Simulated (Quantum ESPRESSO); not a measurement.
## Relaxation of cell and atoms, with input and output: Sr (part 1 of 2)

The run: relaxation of cell and atoms of Sr (1 atom in the cell). Method and program: Kohn-Sham DFT of a periodic cell, RPBE with D3(BJ), PseudoDojo 0.4.1 SR PBE standard, no spin polarisation (Quantum ESPRESSO 7.5).

The structure derives from an entry of the Crystallography Open Database.

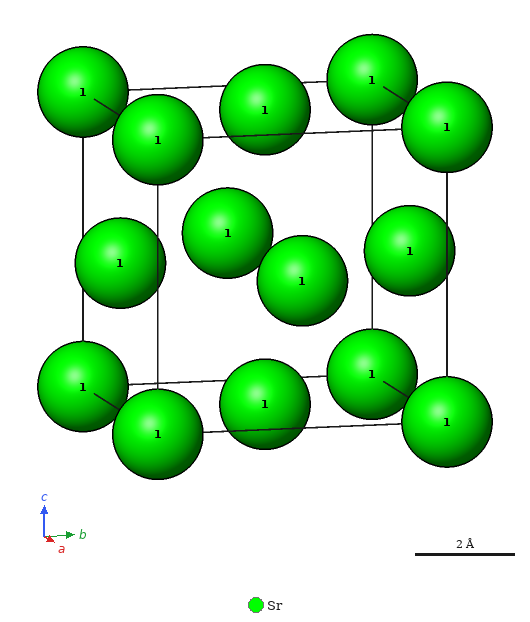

*The structure (spheres-only view of the cell 4 times as large as that of the calculation, set on its symmetry axes, seen slightly off an axis; atoms are numbered from 1 in the order of the input). An atom can appear more than once, as a periodic image.*

Input:
```
&CONTROL
  calculation = 'vc-relax'
  prefix = 'pwscf'
  outdir = './tmp'
  pseudo_dir = './pseudo'
  tprnfor = .true.
  tstress = .true.
  disk_io = 'low'
  nstep = 40
  forc_conv_thr = 0.0004
  etot_conv_thr = 1d-05
/
&SYSTEM
  ibrav = 0
  A = 4.30253263
  nat = 1
  ntyp = 1
  ecutwfc = 68
  nbnd = 10
  input_dft = 'rpbe'
  occupations = 'smearing'
  smearing = 'fd'
  degauss = 0.00367493
  vdw_corr = 'grimme-d3'
  dftd3_version = 4
/
&ELECTRONS
  conv_thr = 2d-10
  electron_maxstep = 120
  mixing_beta = 0.5
/
&IONS
  ion_dynamics = 'bfgs'
/
&CELL
  cell_dynamics = 'bfgs'
  press = 0
  press_conv_thr = 0.3
/
ATOMIC_SPECIES
Sr    87.6200 Sr.upf
CELL_PARAMETERS alat
   0.0000000000    0.7071067814    0.7071067814
   0.7071067814    0.0000000000    0.7071067814
   0.7071067814    0.7071067814    0.0000000000
ATOMIC_POSITIONS alat
Sr     0.0000000000    0.0000000000    0.0000000000
K_POINTS automatic
8 8 8 0 0 0
```

Machine: 1 thread of Arm Neoverse V1, 24 GiB of memory available, shared host.

Run as:
```bash
OMP_NUM_THREADS=1 pw.x -in pw.in > pw.out
```

Output:
```
This program is part of the open-source Quantum ESPRESSO suite
     for quantum simulation of materials; please cite
         "P. Giannozzi et al., J. Phys.:Condens. Matter 21 395502 (2009);
         "P. Giannozzi et al., J. Phys.:Condens. Matter 29 465901 (2017);
         "P. Giannozzi et al., J. Chem. Phys. 152 154105 (2020);
          URL
     in publications or presentations arising from this work. More details at

     IMPORTANT: XC functional enforced from input :
     Exchange-correlation= RPBE
                           (   1   4  44   4   0   0   0)
     Any further DFT definition will be discarded
     Please, verify this is what you really want

     Message from routine setup:
     using ibrav=0 with symmetry is DISCOURAGED, use correct ibrav instead

     G-vector sticks info
     --------------------
     sticks:   dense  smooth     PW     G-vecs:    dense   smooth      PW
     Sum        1237    1237    367                28763    28763    4621

     Using Slab Decomposition

     bravais-lattice index     =            0
     lattice parameter (alat)  =       8.1306  a.u.
     unit-cell volume          =     380.0617 (a.u.)^3
     number of atoms/cell      =            1
     number of atomic types    =            1
     number of electrons       =        10.00
     number of Kohn-Sham states=           10
     kinetic-energy cutoff     =      68.0000  Ry
     charge density cutoff     =     272.0000  Ry
     scf convergence threshold =      2.0E-10
     mixing beta               =       0.5000
     number of iterations used =            8  plain     mixing
     energy convergence thresh.=      1.0E-05
     force convergence thresh. =      4.0E-04
     press convergence thresh. =      3.0E-01
     Exchange-correlation= RPBE
                           (   1   4  44   4   0   0   0)
     nstep                     =           40

     celldm(1)=   8.130608  celldm(2)=   0.000000  celldm(3)=   0.000000
     celldm(4)=   0.000000  celldm(5)=   0.000000  celldm(6)=   0.000000

     crystal axes: (cart. coord. in units of alat)
               a(1) = (   0.000000   0.707107   0.707107 )
               a(2) = (   0.707107   0.000000   0.707107 )
               a(3) = (   0.707107   0.707107   0.000000 )

     reciprocal axes: (cart. coord. in units 2 pi/alat)
               b(1) = ( -0.707107  0.707107  0.707107 )
               b(2) = (  0.707107 -0.707107  0.707107 )
               b(3) = (  0.707107  0.707107 -0.707107 )

     PseudoPot. # 1 for Sr read from file:
     Sr.upf
     Pseudo is Norm-conserving + core correction, Zval = 10.0
     Generated using ONCVPSP code by D. R. Hamann
     Using radial grid of 1834 points,  6 beta functions with:
                l(1) =   0
                l(2) =   0
                l(3) =   1
                l(4) =   1
                l(5) =   2
                l(6) =   2

     atomic species   valence    mass     pseudopotential
     Sr               10.00    87.62000     Sr( 1.00)

     48 Sym. Ops., with inversion, found

   Cartesian axes

     site n.     atom                  positions (alat units)
         1        Sr     tau(   1) = (   0.0000000   0.0000000   0.0000000  )

     --------------------------------------------
     DFT-D3 Dispersion Correction (3-body terms):
     --------------------------------------------
       Reference C6 values for interpolation:

         atom   Coordination number   C6
         Sr         0.000          6762.73
         Sr         0.980          4625.32
         Sr         1.914           983.49

       Values used:

         atom   Coordination number  R0_AB[au]  C6      C8
         Sr         7.778            4.230    983.49 221986.18

         Molecular C6 ( Ry / a.u.^6 ) =       983.49

     number of k points=    29  Fermi-Dirac smearing, width (Ry)=  0.0037
                       cart. coord. in units 2pi/alat
        k(    1) = (   0.0000000   0.0000000   0.0000000), wk =   0.0039062
        k(    2) = (   0.0883883   0.0883883  -0.0883883), wk =   0.0312500
        k(    3) = (   0.1767767   0.1767767  -0.1767767), wk =   0.0312500
        k(    4) = (   0.2651650   0.2651650  -0.2651650), wk =   0.0312500
        k(    5) = (  -0.3535534  -0.3535534   0.3535534), wk =   0.0156250
        k(    6) = (   0.1767767   0.0000000   0.0000000), wk =   0.0234375
        k(    7) = (   0.2651650   0.0883883  -0.0883883), wk =   0.0937500
        k(    8) = (   0.3535534   0.1767767  -0.1767767), wk =   0.0937500
        k(    9) = (  -0.2651650  -0.4419417   0.4419417), wk =   0.0937500
        k(   10) = (  -0.1767767  -0.3535534   0.3535534), wk =   0.0937500
        k(   11) = (  -0.0883883  -0.2651650   0.2651650), wk =   0.0937500
        k(   12) = (   0.0000000  -0.1767767   0.1767767), wk =   0.0468750
        k(   13) = (   0.3535534   0.0000000   0.0000000), wk =   0.0234375
        k(   14) = (   0.4419417   0.0883883  -0.0883883), wk =   0.0937500
        k(   15) = (  -0.1767767  -0.5303301   0.5303301), wk =   0.0937500
        k(   16) = (  -0.0883883  -0.4419417   0.4419417), wk =   0.0937500
        k(   17) = (   0.0000000  -0.3535534   0.3535534), wk =   0.0468750
        k(   18) = (   0.5303301   0.0000000   0.0000000), wk =   0.0234375
        k(   19) = (  -0.0883883  -0.6187184   0.6187184), wk =   0.0937500
        k(   20) = (   0.0000000  -0.5303301   0.5303301), wk =   0.0468750
        k(   21) = (  -0.7071068   0.0000000   0.0000000), wk =   0.0117188
        k(   22) = (   0.3535534   0.1767767   0.0000000), wk =   0.0937500
        k(   23) = (  -0.2651650  -0.4419417   0.6187184), wk =   0.1875000
        k(   24) = (  -0.1767767  -0.3535534   0.5303301), wk =   0.0937500
        k(   25) = (  -0.1767767  -0.5303301   0.7071068), wk =   0.0937500
        k(   26) = (  -0.0883883  -0.4419417   0.6187184), wk =   0.1875000
        k(   27) = (   0.0000000  -0.3535534   0.5303301), wk =   0.0937500
        k(   28) = (  -0.7071068   0.1767767   0.0000000), wk =   0.0468750
        k(   29) = (  -0.7071068   0.3535534   0.0000000), wk =   0.0234375

     Dense  grid:    28763 G-vectors     FFT dimensions: (  45,  45,  45)

     Initial potential from superposition of free atoms

     starting charge       9.9917, renormalised to      10.0000
     Starting wfcs are    5 randomized atomic wfcs +    5 random wfcs

     Self-consistent Calculation

     iteration #  1     ecut=    68.00 Ry     beta= 0.50
     Davidson diagonalization with overlap
     ethr =  1.00E-02,  avg # of iterations =  8.2

     Threshold (ethr) on eigenvalues was too large:
     Diagonalizing with lowered threshold

     Davidson diagonalization with overlap
     c_bands:  1 eigenvalues not converged
     ethr =  1.76E-05,  avg # of iterations =  8.8

     total energy              =     -68.59033621 Ry
     estimated scf accuracy    <       0.00158099 Ry

     iteration #  2     ecut=    68.00 Ry     beta= 0.50
     Davidson diagonalization with overlap
     ethr =  1.58E-05,  avg # of iterations =  1.0

     total energy              =     -68.59060716 Ry
     estimated scf accuracy    <       0.00043963 Ry

     iteration #  3     ecut=    68.00 Ry     beta= 0.50
     Davidson diagonalization with overlap
     ethr =  4.40E-06,  avg # of iterations =  2.1

     total energy              =     -68.59063856 Ry
     estimated scf accuracy    <       0.00000128 Ry

     iteration #  4     ecut=    68.00 Ry     beta= 0.50
     Davidson diagonalization with overlap
     ethr =  1.28E-08,  avg # of iterations =  4.5

     total energy              =     -68.59063959 Ry
     estimated scf accuracy    <       0.00000036 Ry

     iteration #  5     ecut=    68.00 Ry     beta= 0.50
     Davidson diagonalization with overlap
     ethr =  3.65E-09,  avg # of iterations =  2.0

     total energy              =     -68.59063963 Ry
     estimated scf accuracy    <       0.00000006 Ry

     iteration #  6     ecut=    68.00 Ry     beta= 0.50
     Davidson diagonalization with overlap
     ethr =  5.63E-10,  avg # of iterations =  1.3

     total energy              =     -68.59063963 Ry
     estimated scf accuracy    <          4.4E-10 Ry

     iteration #  7     ecut=    68.00 Ry     beta= 0.50
     Davidson diagonalization with overlap
     ethr =  4.43E-12,  avg # of iterations =  3.7

     End of self-consistent calculation

          k = 0.0000 0.0000 0.0000 (  3647 PWs)   bands (ev):

   -31.6768 -13.5419 -13.5419 -13.5419   1.4683   7.4486   7.4486   7.4486
     8.8822   8.8822

          k = 0.0884 0.0884-0.0884 (  3605 PWs)   bands (ev):

   -31.6751 -13.5682 -13.5455 -13.5455   1.7104   7.0785   7.5512   7.5512
     8.7496   8.7496

          k = 0.1768 0.1768-0.1768 (  3602 PWs)   bands (ev):

   -31.6708 -13.6307 -13.5541 -13.5541   2.3865   6.3463   7.5910   7.5910
     8.8246   8.8246

          k = 0.2652 0.2652-0.2652 (  3609 PWs)   bands (ev):

   -31.6665 -13.6920 -13.5626 -13.5626   3.3258   5.5885   7.3900   7.3900
     9.4485   9.4485

          k =-0.3536-0.3536 0.3536 (  3600 PWs)   bands (ev):

   -31.6647 -13.7171 -13.5661 -13.5661   3.9922   5.0595   7.2868   7.2868
     9.8919   9.8919

          k = 0.1768 0.0000 0.0000 (  3615 PWs)   bands (ev):

   -31.6745 -13.5675 -13.5514 -13.5514   1.7906   6.9993   7.6026   7.6026
     8.3249   9.0073

          k = 0.2652 0.0884-0.0884 (  3609 PWs)   bands (ev):

   -31.6710 -13.6137 -13.5616 -13.5589   2.3221   6.4782   7.5046   7.7366
     8.2236   9.1486

          k = 0.3536 0.1768-0.1768 (  3596 PWs)   bands (ev):

   -31.6668 -13.6719 -13.5706 -13.5701   3.1905   5.8232   7.0959   7.6347
     8.9000   9.6186

          k =-0.2652-0.4419 0.4419 (  3602 PWs)   bands (ev):

   -31.6642 -13.7063 -13.5817 -13.5720   4.0980   5.1460   6.9323   7.4827
     9.6873   9.9156

          k =-0.1768-0.3536 0.3536 (  3609 PWs)   bands (ev):

   -31.6647 -13.6981 -13.5852 -13.5662   3.8325   5.3786   6.9319   7.5039
     9.3315  10.0438

          k =-0.0884-0.2652 0.2652 (  3605 PWs)   bands (ev):

   -31.6682 -13.6528 -13.5779 -13.5560   2.8772   6.0885   7.1348   7.7404
     8.5157   9.5361

          k = 0.0000-0.1768 0.1768 (  3601 PWs)   bands (ev):

   -31.6725 -13.5988 -13.5616 -13.5474   2.0985   6.6868   7.4613   7.7829
     8.3080   9.0033

          k = 0.3536 0.0000 0.0000 (  3591 PWs)   bands (ev):

   -31.6688 -13.6271 -13.5741 -13.5741   2.6804   6.2298   7.1975   8.0890
     8.0890   9.3372

          k = 0.4419 0.0884-0.0884 (  3589 PWs)   bands (ev):

   -31.6654 -13.6642 -13.5893 -13.5842   3.3896   5.8659   6.6292   8.2230
     8.6686   9.7050

          k =-0.1768-0.5303 0.5303 (  3595 PWs)   bands (ev):

   -31.6628 -13.6872 -13.6117 -13.5861   4.3005   5.3902   6.3343   8.0536
     9.2715   9.9801

          k =-0.0884-0.4419 0.4419 (  3597 PWs)   bands (ev):

   -31.6625 -13.6824 -13.6289 -13.5787   4.6224   5.2722   6.1786   7.9150
     9.3926   9.3997

          k = 0.0000-0.3536 0.3536 (  3599 PWs)   bands (ev):

   -31.6648 -13.6676 -13.6156 -13.5662   3.7063   5.9227   6.3155   7.8926
     8.6747  10.1125

          k = 0.5303 0.0000 0.0000 (  3599 PWs)   bands (ev):

   -31.6631 -13.6841 -13.5967 -13.5967   3.8398   5.6679   6.3168   8.9517
     8.9517   9.7189

          k =-0.0884-0.6187 0.6187 (  3591 PWs)   bands (ev):

   -31.6613 -13.6953 -13.6137 -13.6002   4.4317   5.5200   6.0458   8.9474
     9.3877  10.0561

          k = 0.0000-0.5303 0.5303 (  3580 PWs)   bands (ev):

   -31.6611 -13.6784 -13.6434 -13.5928   4.9916   5.3254   5.8636   8.4689
     8.8895   9.7112

          k =-0.7071 0.0000 0.0000 (  3572 PWs)   bands (ev):

   -31.6608 -13.7069 -13.6060 -13.6060   4.4684   5.4697   6.0340   9.8975
    10.2190  10.2261

          k = 0.3536 0.1768 0.0000 (  3598 PWs)   bands (ev):

   -31.6676 -13.6460 -13.5863 -13.5650   2.9541   6.1252   6.9162   8.0555
     8.2548   9.6019

          k =-0.2652-0.4419 0.6187 (  3594 PWs)   bands (ev):

   -31.6642 -13.6790 -13.6056 -13.5752   3.8601   5.6553   6.4711   7.8493
     8.9669  10.1136

          k =-0.1768-0.3536 0.5303 (  3600 PWs)   bands (ev):

   -31.6627 -13.6931 -13.6118 -13.5807   4.6412   5.0484   6.4288   7.7258
     9.3677  10.1186

          k =-0.1768-0.5303 0.7071 (  3603 PWs)   bands (ev):

   -31.6628 -13.6807 -13.6108 -13.5930   4.0956   5.6854   6.1644   8.3349
     9.0718  10.1437

          k =-0.0884-0.4419 0.6187 (  3600 PWs)   bands (ev):

   -31.6613 -13.6770 -13.6365 -13.5970   4.8924   5.3985   5.9436   7.8617
     9.3932  10.1976

          k = 0.0000-0.3536 0.5303 (  3589 PWs)   bands (ev):

   -31.6619 -13.6676 -13.6447 -13.5880   4.7047   5.6883   5.7561   7.8457
     9.3443   9.5813

          k =-0.7071 0.1768 0.0000 (  3596 PWs)   bands (ev):

   -31.6608 -13.6923 -13.6209 -13.6068   4.7437   5.5250   5.9183   8.3058
    10.1883  10.3423

          k =-0.7071 0.3536 0.0000 (  3636 PWs)   bands (ev):

   -31.6607 -13.6568 -13.6568 -13.6077   5.1479   5.6927   5.6927   7.3113
    10.1908  10.3767

     the Fermi energy is     5.0252 ev

!    total energy              =     -68.59063963 Ry
     estimated scf accuracy    <          2.0E-11 Ry
     smearing contrib. (-TS)   =      -0.00070126 Ry
     internal energy E=F+TS    =     -68.58993837 Ry

     The total energy is F=E-TS. E is the sum of the following terms:
     one-electron contribution =     -26.02053750 Ry
     hartree contribution      =      14.05946783 Ry
     xc contribution           =     -16.68468586 Ry
     ewald contribution        =     -39.87385615 Ry
     DFT-D3 Dispersion         =      -0.07032671 Ry

     convergence has been achieved in   7 iterations

     Forces acting on atoms (cartesian axes, Ry/au):

     atom    1 type  1   force =     0.00000000    0.00000000    0.00000000

     Total force =     0.000000     Total SCF correction =     0.000000

     Computing stress (Cartesian axis) and pressure

          total   stress  (Ry/bohr**3)                   (kbar)     P=      -52.07
  -0.00035398   0.00000000  -0.00000000          -52.07        0.00       -0.00
   0.00000000  -0.00035398   0.00000000            0.00      -52.07        0.00
  -0.00000000   0.00000000  -0.00035398           -0.00        0.00      -52.07

     BFGS Geometry Optimization
     Energy error            =      3.6E-03 Ry
     Gradient error          =      0.0E+00 Ry/Bohr
     Cell gradient error     =      5.2E+01 kbar

     number of scf cycles    =   1
     number of bfgs steps    =   0

     enthalpy           new  =     -68.5906396333 Ry

     new trust radius        =       0.0345048693 bohr
     new conv_thr            =       0.0000000002 Ry

     new unit-cell volume =    370.06057 a.u.^3 (    54.83732 Ang^3 )
     density =      2.65324 g/cm^3

CELL_PARAMETERS (alat=  8.13060831)
  -0.000000000   0.700849174   0.700849174
   0.700849174   0.000000000   0.700849174
   0.700849174   0.700849174  -0.000000000

ATOMIC_POSITIONS (alat)
Sr               0.0000000000        0.0000000000        0.0000000000

     NEW-OLD atomic charge density approx. for the potential
     New effective cutoffs (rho, wfc):  275.99   69.21

     Self-consistent Calculation

     iteration #  1     ecut=    68.00 Ry     beta= 0.50
     Davidson diagonalization with overlap
     ethr =  1.00E-06,  avg # of iterations =  3.4

     Threshold (ethr) on eigenvalues was too large:
     Diagonalizing with lowered threshold

     Davidson diagonalization with overlap
     ethr =  4.65E-08,  avg # of iterations =  1.7

     total energy              =     -68.59420474 Ry
     estimated scf accuracy    <       0.00000453 Ry

     iteration #  2     ecut=    68.00 Ry     beta= 0.50
     Davidson diagonalization with overlap
     ethr =  4.53E-08,  avg # of iterations =  1.0

     total energy              =     -68.59420553 Ry
     estimated scf accuracy    <       0.00000123 Ry

     iteration #  3     ecut=    68.00 Ry     beta= 0.50
     Davidson diagonalization with overlap
     ethr =  1.23E-08,  avg # of iterations =  2.0

     total energy              =     -68.59420563 Ry
     estimated scf accuracy    <       0.00000002 Ry

[... 53 further cycles ...]
     iteration #  5     ecut=    68.00 Ry     beta= 0.50
     Davidson diagonalization with overlap
     ethr =  2.15E-13,  avg # of iterations =  2.9

     End of self-consistent calculation

          k = 0.0000 0.0000 0.0000 (  3647 PWs)   bands (ev):

   -24.5554  -5.8812  -5.8812  -5.8812   7.0859  14.2896  14.2896  14.2896
    17.1372  17.1372

          k = 0.1104 0.1104-0.1104 (  3605 PWs)   bands (ev):

   -24.5244  -6.1222  -5.9076  -5.9076   7.5848  13.6857  14.4990  14.4990
    16.8053  16.8053

          k = 0.2208 0.2208-0.2208 (  3602 PWs)   bands (ev):

   -24.4485  -6.6622  -5.9705  -5.9705   8.7363  12.8807  14.5633  14.5633
    16.9375  16.9375

          k = 0.3312 0.3312-0.3312 (  3609 PWs)   bands (ev):

   -24.3709  -7.1558  -6.0319  -6.0319   9.6021  12.9124  14.1532  14.1532
    18.2579  18.2579

          k =-0.4416-0.4416 0.4416 (  3600 PWs)   bands (ev):

   -24.3382  -7.3495  -6.0570  -6.0570   9.7753  13.2827  13.9528  13.9528
    19.2519  19.2519

          k = 0.2208-0.0000 0.0000 (  3615 PWs)   bands (ev):

   -24.5141  -6.1177  -5.9578  -5.9578   7.7484  13.4010  14.6837  14.6837
    15.8975  17.3844

          k = 0.3312 0.1104-0.1104 (  3609 PWs)   bands (ev):

   -24.4533  -6.5168  -6.0368  -6.0164   8.6984  12.6839  14.3991  14.9959
    15.8720  17.6472

          k = 0.4416 0.2208-0.2208 (  3596 PWs)   bands (ev):

   -24.3760  -6.9915  -6.1089  -6.0978   9.7732  12.4124  13.6479  14.7472
    17.3312  18.6617

          k =-0.3312-0.5521 0.5521 (  3602 PWs)   bands (ev):

   -24.3281  -7.2608  -6.1984  -6.1065  10.1959  12.5070  13.7204  14.3971
    18.9605  19.3032

          k =-0.2208-0.4416 0.4416 (  3609 PWs)   bands (ev):

   -24.3390  -7.1978  -6.2297  -6.0584  10.1701  12.6111  13.5814  14.3841
    17.9843  19.7335

          k =-0.1104-0.3312 0.3312 (  3605 PWs)   bands (ev):

   -24.4018  -6.8401  -6.1763  -5.9802   9.5089  12.5924  13.8082  14.7930
    16.3084  18.5916

          k = 0.0000-0.2208 0.2208 (  3601 PWs)   bands (ev):
```

The RPBE+D3(BJ) cell relaxation behind this needed 2.5 min of wall time on one thread of Arm Neoverse V1. The machine was shared with other jobs.
